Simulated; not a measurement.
# GaIr(100) (Pm-3m bulk, slab 11 Å thick): simulated STM

The task: relax GaIr(100) (Pm-3m bulk, slab 11 Å thick) and compute the vacuum tail of its states by energy, as an STM tip samples it.

Program: an electronic-structure code. Level of theory: DFT PBE, scalar-relativistic, plane waves, PAW. These are calculated values, not measurements.

### 1 The starting structure

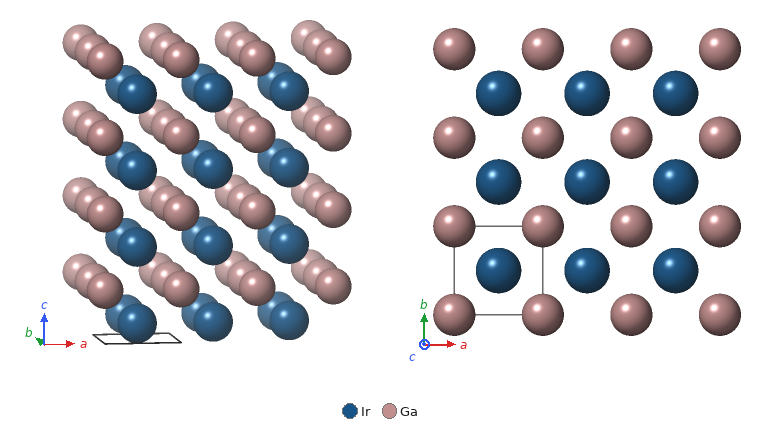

The starting structure, seen from the side (left, normal up) and from above (right) (iridium blue, gallium pink; 3×3 surface cells (two deep in side views), with atoms on the cell's edges repeated; the outline under the slab is one cell, and the vacuum is left out).

As a file:

```
CELL_PARAMETERS angstrom
3.00400 0.00000 0.00000
0.00000 3.00400 0.00000
0.00000 0.00000 27.51400
ATOMIC_POSITIONS crystal
Ir 0.50000 0.50000 0.30893
Ga 0.00000 0.00000 0.36352
Ir 0.50000 0.50000 0.41811
Ga 0.00000 0.00000 0.47270
Ir 0.50000 0.50000 0.52730
Ga 0.00000 0.00000 0.58189
Ir 0.50000 0.50000 0.63648
Ga 0.00000 0.00000 0.69107
```

Slab cut from the bulk at the bulk's listed lattice constants, lower half held.

### 2 Relaxing the atoms

The input, input.yaml:

```yaml
crystal:
  lattice:
    - [3.004, 0.0, 0.0]
    - [0.0, 3.004, 0.0]
    - [0.0, 0.0, 27.513999726]
  atoms:
    - { symbol: Ir, position: [0.5, 0.5, 0.3089336369] }
    - { symbol: Ga, position: [0.0, 0.0, 0.3635240189] }
    - { symbol: Ir, position: [0.5, 0.5, 0.4181144114] }
    - { symbol: Ga, position: [0.0, 0.0, 0.4727048038] }
    - { symbol: Ir, position: [0.5, 0.5, 0.5272951962] }
    - { symbol: Ga, position: [0.0, 0.0, 0.5818855886] }
    - { symbol: Ir, position: [0.5, 0.5, 0.6364759811] }
    - { symbol: Ga, position: [0.0, 0.0, 0.6910663631] }
basis:
  ecutwfc: 420.0
  fft_grid_basis: typed
kpoints:
  mp_grid: { grid: [9, 9, 1] }
hamiltonian:
  xc: pbe
scf:
  occupations: { method: gaussian, width: 0.1 }
output:
  forces: true
  eigenvalues: true
efield:
  axis: 3
  dipole_correction: true
  ramp_width: 0.04
relax:
  adjacent_minimum: "off"
  f_tol: 0.04
  max_steps: 40
  constraints: [{ sites: [0, 1, 2, 3] }]
```

Launch:

```bash
dft run input.yaml --threads 1 --pin off --max-ram 2211MiB --backend cpu --events-out ev --progress --plain --runs-dir out
```

What it wrote:

```text
Warning: RAYON_NUM_THREADS=1 ignored (pool sized by the plan → 1); use --threads N
Engine: dft, aarch64-unknown-linux-gnu
Pseudopotentials: kind: paw
Pseudopotential: Ir, paw, valence charge 17, recommended cutoff 420 eV (normal), Ir.paw
Pseudopotential: Ga, paw, valence charge 13, recommended cutoff 420 eV (normal), Ga.paw
Functional definition: PBE
  parameter kappa = 0.804
  parameter beta = 0.06672455060314922
  exchange = pbe_x(kappa = kappa, mu = beta*pi^2/3)
  correlation = pbe_c(beta = beta)
Crystal: 8 atoms, lattice volume = 248.287 Å³
Basis set: ecut = 420 eV, 4755 PW (Γ), exchange–correlation on 48×48×384 points (8 copies of the dense FFT grid, shifted against one another)
Bands: 72, of which v1, the nominal top of the filled ones, is band 60 counted from 1 (59 counted from 0)
Symmetry: 8 space group operations
Space group: P4mm (ITA 99), of the structure as read, at distance tolerance 6.3e-5 Å
k-points: 15 of 81
Non-local potential: Ir, projectors of the file, l = 0: 3, l = 1: 2, l = 2: 2, l = 3: 1
Non-local potential: Ga, projectors of the file, l = 0: 2, l = 1: 2, l = 2: 3, l = 3: 1
PAW form: soft (Blöchl's): semilocal exchange-correlation on the pseudo side does not see the compensation charge
PAW one-centre angular grid: Ir, 590 points (default); XC on 64 Gauss nodes
PAW one-centre angular grid: Ga, 590 points (default); XC on 64 Gauss nodes
Initial density: superposition of atomic densities (neutral atoms: chi_scale 0, normalization atom), corrected by the library's trained network
Initial wavefunctions: pseudopotential atomic-orbital guess
Functional: x = pbe(κ = 0.804, μ = 0.2195149727645171), c = pbe(β = 0.06672455060314922)
SCF iter   1: F=—  HF=-62873.574435 eV  |F-HF|=—  |Δ(HF+E_count)|=         —  Δρ=1.27e-2  dr2=1.20e1  ethr=1.77e-3  p=0.011 e·Å  D=8.08e-3 V/Å  ΔV_dip=-0.22 eV  dr2_dipole=7.24e0  V_vac-E_F(+/−)=4.42/4.64 eV  ⟨swp⟩=8.4  Hψ=4875  notcnv=0  defer=13
efield: sawtooth ramp at fractional position 0.9800 (placed from the atoms, in the widest stretch of the axis that holds none; the zero of the levels goes with the place), width 0.0400; the density the first Hamiltonian is built on has a dipole p = 0.011 e·Å; the dipole correction subtracts the counter field D = 8.08e-3 V/Å, which shifts the + side's vacuum level by -0.22 eV against the − side's; the planar-averaged density in the ramp window peaks in size at 3.8e-5 e/Å³
preconditioner: auto → LDOS  [metal: Δε(μ)=0.032 eV  Ē_g=12.331 eV  σ=0.100 eV  W_gap=0.18  n_scr=64 (ndim 8)  ℏωp=22.1 eV  f_vac=0.502  D(μ)=5.65/eV (n_scr^D=16)  β→1.0]
SCF iter   2: F=—  HF=-62873.466278 eV  |F-HF|=—  |Δ(HF+E_count)|=   1.08e-1  Δρ=1.22e-2  dr2=2.37e0  ethr=1.77e-3  p=0.034 e·Å  D=2.48e-2 V/Å  ΔV_dip=-0.68 eV  dr2_dipole=1.37e0  V_vac-E_F(+/−)=4.09/4.78 eV  ⟨swp⟩=2.3  Hψ=1349  notcnv=0  defer=57
SCF iter   3: F=—  HF=-62873.396171 eV  |F-HF|=—  |Δ(HF+E_count)|=   7.01e-2  Δρ=5.55e-3  dr2=7.02e-1  ethr=1.77e-3  p=0.039 e·Å  D=2.85e-2 V/Å  ΔV_dip=-0.78 eV  dr2_dipole=4.28e-1  V_vac-E_F(+/−)=4.14/4.92 eV  ⟨swp⟩=1.6  Hψ=1168  notcnv=0  defer=50
SCF iter   4: F=—  HF=-62873.381616 eV  |F-HF|=—  |Δ(HF+E_count)|=   1.46e-2  Δρ=2.11e-3  dr2=1.49e-1  ethr=5.85e-4  p=0.043 e·Å  D=3.14e-2 V/Å  ΔV_dip=-0.86 eV  dr2_dipole=3.74e-2  V_vac-E_F(+/−)=4.18/5.04 eV  ⟨swp⟩=1.9  Hψ=1185  notcnv=0  defer=55
SCF iter   5: F=—  HF=-62873.379797 eV  |F-HF|=—  |Δ(HF+E_count)|=   1.82e-3  Δρ=1.44e-3  dr2=9.92e-2  ethr=1.24e-4  p=0.049 e·Å  D=3.58e-2 V/Å  ΔV_dip=-0.99 eV  dr2_dipole=7.64e-2  V_vac-E_F(+/−)=4.15/5.14 eV  ⟨swp⟩=1.4  Hψ=1131  notcnv=0  defer=50
SCF iter   6: F=—  HF=-62873.378983 eV  |F-HF|=—  |Δ(HF+E_count)|=   8.13e-4  Δρ=1.05e-3  dr2=6.48e-2  ethr=8.26e-5  p=0.049 e·Å  D=3.58e-2 V/Å  ΔV_dip=-0.99 eV  dr2_dipole=5.09e-2  V_vac-E_F(+/−)=4.17/5.15 eV  ⟨swp⟩=1.3  Hψ=1174  notcnv=0  defer=50
SCF iter   7: F=—  HF=-62873.378255 eV  |F-HF|=—  |Δ(HF+E_count)|=   7.29e-4  Δρ=3.59e-4  dr2=6.35e-3  ethr=5.40e-5  p=0.049 e·Å  D=3.55e-2 V/Å  ΔV_dip=-0.98 eV  dr2_dipole=5.31e-3  V_vac-E_F(+/−)=4.19/5.17 eV  ⟨swp⟩=1.5  Hψ=1050  notcnv=0  defer=50
SCF iter   8: F=—  HF=-62873.378338 eV  |F-HF|=—  |Δ(HF+E_count)|=   8.28e-5  Δρ=1.08e-4  dr2=3.33e-4  ethr=5.29e-6  p=0.048 e·Å  D=3.49e-2 V/Å  ΔV_dip=-0.96 eV  dr2_dipole=7.85e-5  V_vac-E_F(+/−)=4.21/5.17 eV  ⟨swp⟩=1.7  Hψ=1231  notcnv=0  defer=50
SCF iter   9: F=—  HF=-62873.378336 eV  |F-HF|=—  |Δ(HF+E_count)|=   1.64e-6  Δρ=8.88e-5  dr2=3.39e-4  ethr=2.77e-7  p=0.047 e·Å  D=3.43e-2 V/Å  ΔV_dip=-0.94 eV  dr2_dipole=1.75e-4  V_vac-E_F(+/−)=4.22/5.17 eV  ⟨swp⟩=2.0  Hψ=1518  notcnv=0  defer=50
SCF iter  10: F=—  HF=-62873.378334 eV  |F-HF|=—  |Δ(HF+E_count)|=   2.35e-6  Δρ=2.93e-5  dr2=4.16e-5  ethr=2.77e-7  p=0.047 e·Å  D=3.41e-2 V/Å  ΔV_dip=-0.94 eV  dr2_dipole=2.06e-5  V_vac-E_F(+/−)=4.23/5.17 eV  ⟨swp⟩=1.0  Hψ=1028  notcnv=0  defer=50
SCF iter  11: F=-62873.378333 eV  HF=-62873.378335 eV  |F-HF|=1.82e-6  |Δ(HF+E_count)|=   9.08e-7  Δρ=1.21e-5  dr2=1.85e-6  ethr=3.33e-8  p=0.047 e·Å  D=3.39e-2 V/Å  ΔV_dip=-0.93 eV  dr2_dipole=3.09e-7  V_vac-E_F(+/−)=4.23/5.17 eV  ⟨swp⟩=14.8  Hψ=4621  notcnv=0
SCF 1 converged in 11 iterations: F = -62873.378333 eV  dr2 = 1.85e-6
relax step   1: F+E_penalty+E_count = -62873.37833271 eV  Δ(F+E_penalty+E_count) = +0.000e0 eV  max|allowed force component| = 8.919e-1 eV/Å  Δτ_max = 0.0000 Å  (11 SCF iters, dr2 threshold 4.00e-5 eV, accepted)
[... 13 lines left out ...]
relax step   2: F+E_penalty+E_count = -62873.50107029 eV  Δ(F+E_penalty+E_count) = -1.227e-1 eV  max|allowed force component| = 3.652e-1 eV/Å  Δτ_max = 0.1948 Å  (7 SCF iters, dr2 threshold 4.97e-5 eV, accepted)
[... 12 lines left out ...]
relax step   3: F+E_penalty+E_count = -62873.54298514 eV  Δ(F+E_penalty+E_count) = -4.191e-2 eV  max|allowed force component| = 5.287e-2 eV/Å  Δτ_max = 0.1897 Å  (8 SCF iters, dr2 threshold 8.34e-6 eV, accepted)
[... 11 lines left out ...]
relax step   4: F+E_penalty+E_count = -62873.54351163 eV  Δ(F+E_penalty+E_count) = -5.265e-4 eV  max|allowed force component| = 3.573e-2 eV/Å  Δτ_max = 0.0176 Å  (8 SCF iters, accepted)
SCF converged after 8 iterations
Free energy (F): -62873.543512 eV
Harris-Foulkes:  -62873.543512 eV  (|F-HF|=3.59e-8)
Internal energy: -62873.503209 eV  (E = F + TS)
E sigma→0 (E₀):  -62873.523360 eV
Entropy (-TS):   -0.040303 eV (-5.038 meV/atom)
Fermi energy:    6.287369 eV
Dipole field:    D = 0.018292 V/Å  (p = 0.025098 e·Å, saw-weighted, corrected)
Work function:   Φ+ = 4.6550 eV   Φ− = 5.1583 eV
Levels:          The Fermi level and band energies are counted from a zero that moves with the ramp; work functions are not
--- Per-component energies (eV) ---
  E_band       = -1925.479148
  E_kinetic    = 2965.132081
  E_local      = -211134.445541  (includes V_loc(G=0)·N_el)
  E_nonlocal   = 1997.699700
  E_hartree    = 104131.698289
  E_xc         = -1347.526604
  E_vxc        = -1431.580161  (∫ρ·V_xc dr)
  E_paw        = -44857.150577  (= ΣΔE_a)
  E_vpaw       = -2585.662117  (= ΣTr[D̂ρ^β])
  E_aug_tail   = -0.000238  (compensation charges beyond the density's cutoff)
  E_efield     = 0.000230  (sawtooth field / dipole correction)
  E_vefield    = 0.001448  (∫n·V_field dr)
  E_ewald      = 85371.089450
  E_smearing   = -0.040303  (= −TS)
  E_closure    = -0.000000  (closes the sum)
  Σ components = -62873.543512   (vs F -62873.543512, Δ=0.00e0)
--- Forces (eV/Å), atoms counted from 1 ---
  atom   1  Ir    -0.00000000     0.00000000     1.04205686
  atom   2  Ga     0.00000000     0.00000000    -1.93052814
  atom   3  Ir    -0.00000000     0.00000000     0.41795709
  atom   4  Ga     0.00000000     0.00000000     0.47409131
  atom   5  Ir    -0.00000000     0.00000000    -0.00526090
  atom   6  Ga    -0.00000000     0.00000000     0.03170714
  atom   7  Ir    -0.00000000     0.00000000    -0.03573362
  atom   8  Ga    -0.00000000     0.00000000     0.00574833
  max |Σ_I F_I| component: 3.81e-5 eV/Å
--- Band table (eV; the first three rows and the last of 15) ---
  k-point 0: bands = ["-85.8785", "-85.7713", "-85.6419", "-84.8849", "-42.8496", "-42.7608", "-42.7608", "-42.7126", "-42.6357", "-42.6357", "-42.5447", "-42.5447", "-42.4859", "-41.7979", "-41.7288", "-41.7288", "-9.0335", "-8.9522", "-8.8685", "-8.8243", "-8.8243", "-8.7862", "-8.7604", "-8.6612", "-8.6612", "-8.6226", "-8.5884", "-8.5682", "-8.4786", "-8.4590", "-8.3773", "-8.3773", "-8.3633", "-8.3633", "-8.3425", "-8.3274", "-5.7913", "-4.8403", "-3.5387", "-2.0796", "-0.5774", "0.9907", "1.5216", "1.7342", "1.7662", "1.9087", "2.2625", "2.9774", "3.4084", "3.4084", "4.1037", "4.1037", "4.8067", "4.8067", "5.1899", "5.4224", "5.5413", "5.6546", "5.7106", "5.7106", "5.8340", "6.5293", "6.7627", "7.9341", "9.6251", "10.6706", "11.3515", "11.3515", "11.3747", "12.0801", "12.6956", "12.6956"]
[... 3 lines left out ...]
--- Relaxed structure (4 steps of the walk, 4 accepted, 0 SCFs on fresh bases) ---
  F+E_penalty+E_count = -62873.54351163 eV   max|allowed force component| = 3.573e-2 eV/Å
  atoms:
    - { symbol: Ir, position: [0.5, 0.5, 0.3089336369] }
    - { symbol: Ga, position: [0.0, 0.0, 0.3635240189] }
    - { symbol: Ir, position: [0.5, 0.5, 0.4181144114] }
    - { symbol: Ga, position: [0.0, 0.0, 0.47270480379999996] }
    - { symbol: Ir, position: [0.5, 0.5, 0.5289326412145703] }
    - { symbol: Ga, position: [-6.411218190370293e-35, 0.0, 0.5879852655802937] }
    - { symbol: Ir, position: [0.5, 0.5, 0.6445727893597589] }
    - { symbol: Ga, position: [-1.4425240928333159e-34, 0.0, 0.7056802538669164] }
```

Run time: 2.3 min. Hardware: 1 thread of Arm Neoverse V1, shared host; peak memory 0.56 GiB.

Step by step:

| step | E - E(step 1) (eV/cell) | largest force component (eV/Å) |
| --- | --- | --- |
| 1 | 0.0000 | 0.8919 |
| 2 | -0.1227 | 0.3652 |
| 3 | -0.1647 | 0.0529 |
| 4 | -0.1652 | 0.0357 |

Step 1 is the start.

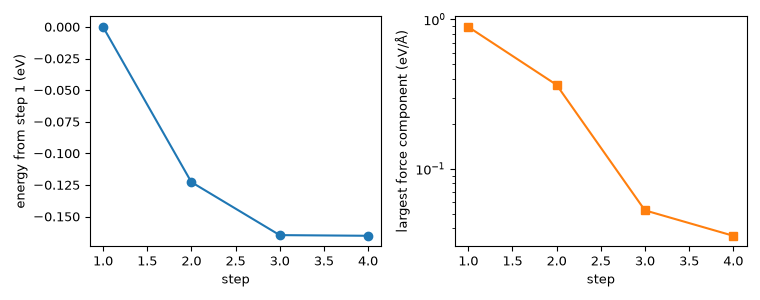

Energy and largest force along the relaxation.

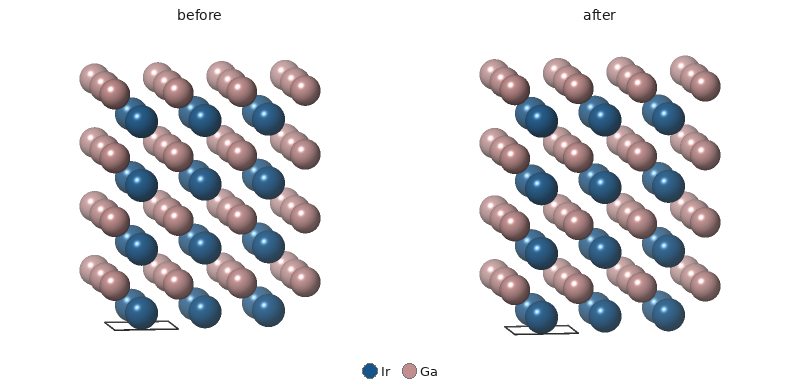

Before and after, at one scale.

A dipole layer in the vacuum cancels the field that periodic copies would set up if the slab's two faces differ.

Atoms 1, 2, 3, 4, counted from 1, stay fixed.

This gives work function 4.65 eV (top face), 5.16 eV (bottom face); dipole along +c 0.025 e·Å per cell.

(Continued in part 2 of 2.)
